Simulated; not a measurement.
# Single-point calculation, with input and output: CH₂Cl₂Si

CH₂Cl₂Si, computed with RKS wB97M-V/def2-TZVPP.

The geometry comes from this level: PBE0-D4/def2-TZVP.

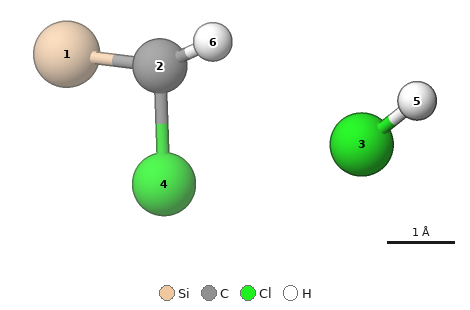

The structure (ball-and-stick view, seen at a tilt; atoms are numbered from 1 in the order of the input). Bond lengths as drawn: Cl–H 1.28 Å, C–Cl 1.81 Å, C–H 1.08 Å and C–Si 1.71 Å.

**The input**
```yaml
crystal:
  periodic: [false, false, false]
  atoms:
    - {symbol: Si, position_ang: [0.250070, -2.027548, 2.237029]}
    - {symbol: C, position_ang: [0.010128, -0.768947, 1.107810]}
    - {symbol: Cl, position_ang: [-0.109528, 1.490397, -1.895060]}
    - {symbol: Cl, position_ang: [0.938768, -1.644125, -0.170596]}
    - {symbol: H, position_ang: [-0.655533, 2.638290, -2.039173]}
    - {symbol: H, position_ang: [-0.370036, 0.188277, 0.786182]}
basis:
  gaussian: {orbitals: def2-TZVPP}
hamiltonian: {xc: {name: wB97M-V}}
```

Hardware: 2 threads of Arm Neoverse V2, 23 GiB of memory available, shared host.

Run as:
```bash
dft run in.yaml --threads 2 --pin off --events-out ev --progress --plain --max-ram 4352MiB
```

**The program's output**
```
Functional definition: wB97M-V
  name "wB97M-V"
  cite "Mardirossian & Head-Gordon, J. Chem. Phys. 144, 214110 (2016) doi:10.1063/1.4952647"
  cite "Becke, J. Chem. Phys. 107, 8554 (1997) doi:10.1063/1.475007"
  cite "Vydrov & Van Voorhis, J. Chem. Phys. 133, 244103 (2010) doi:10.1063/1.3521275"
  # Of w^i u^j: cxij and so on, Table III.
  parameter omega = 0.3/bohr
  parameter cx = 0.15
  parameter cx01 = 1.007
  parameter cx10 = 0.259
  parameter css00 = 0.443
  parameter css04 = -1.437
  parameter css10 = -4.535
  parameter css20 = -3.390
  parameter css43 = 4.278
  parameter cos00 = 1.000
  parameter cos10 = 1.358
  parameter cos20 = 2.924
  parameter cos21 = -8.812
  parameter cos60 = -1.390
  parameter cos61 = 9.142
  parameter b = 6.0
  parameter c = 0.01
  gx(w, u) = 1 - cx + cx01*u + cx10*w
  gss(w, u) = css00 + css04*u^4 + css10*w + css20*w^2 + css43*w^4*u^3
  gos(w, u) = cos00 + cos10*w + (cos20 + cos21*u)*w^2 + (cos60 + cos61*u)*w^6
  exchange = spin_sum(e_x_unif_sr(omega)*gx(b97_w, b97_u_x)) + cx*exact_x_sr(omega) + exact_x_lr(omega)
  correlation = spin_sum(e_c_pw_mod_same_spin*gss(b97_w, b97_u_same))
      + integral(e_c_pw_mod_opposite_spin*gos(b97_w_opposite, b97_u_opposite)) + vv10(b, c)
1209 factors; their error is unknown
215 factors; integrals over basis functions are off by at most 4.1e-5 eV
mean field evaluation 1: about -33985.3070 eV, gradient 3.9e1 eV
mean field evaluation 2: about -33984.3283 eV, gradient 4.3e1 eV
mean field evaluation 4: about -33989.1828 eV, gradient 1.2e0 eV
mean field evaluation 8: about -33989.1944 eV, gradient 4.4e-2 eV
mean field evaluation 16: about -33989.2277 eV, gradient 6.9e-5 eV
mean field -33989.22767124 eV, -1249.0810781922 hartree, gradient 6.9e-5 eV, S^2 0.000000; 0 other end points of the search recorded, 0 dependent functions left out
reference -33989.22771502 eV, -1249.0810798011 hartree; 28, 28 occupied and 157, 157 virtual orbitals, 1209 factors
Total energy: -33989.22771502 eV, -1249.0810798011 hartree
```

**Summary**

- outcome: converged
- total energy: −33989.2277 eV
- SCF solution under orbital rotations: stable
- wall time: 7.5 s (CPU time 14 s)
- peak memory: 0.4 GiB
